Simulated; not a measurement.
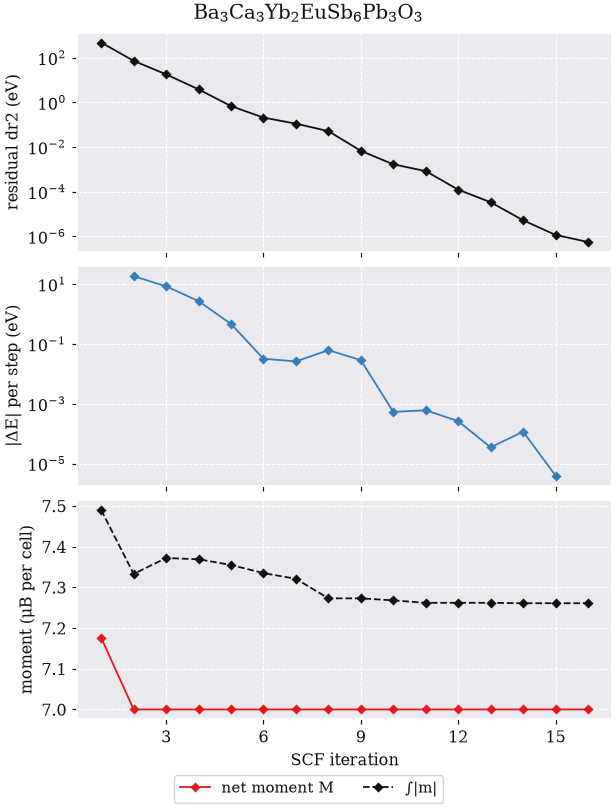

Plot: SCF iterations of a calculation: density residual dr2, step-to-step change of the Harris–Foulkes energy, magnetic moments. Ba3Ca3Yb2EuSb6Pb3O3 (21 atoms in the cell); DFT PBE+U, scalar-relativistic, plane waves, PAW; cutoff 420 eV, 4×4×4 k-mesh, Gaussian smearing of 0.05 eV, collinear spins, U = 6 eV on Eu f and 6 eV on Yb f. Energy differences below 3 × 10⁻⁶ eV aren't drawn. dr2 is the charge part; the magnetisation has a residual of its own.

It was still iterating, at step 16, when the time limit ended it. The residual is still falling at the last step (down to 6 × 10⁻⁷). The program keeps the magnetisation out of the quasi-Newton mixer until iteration 6 and then restarts the mixer with it. The residual starts near 500 and ends near 6 × 10⁻⁷ eV. The net moment goes from 7.2 to 7.0 μB per cell, though in an unconverged run this needn't be final.

Timing: the PBE+U cell relaxation behind this (21 atoms in its input) was stopped at its time limit after 3.3 min of wall time on 8 threads of Arm Neoverse V2, with a peak memory of 8.3 GiB. The host was shared, and the program was a development build.
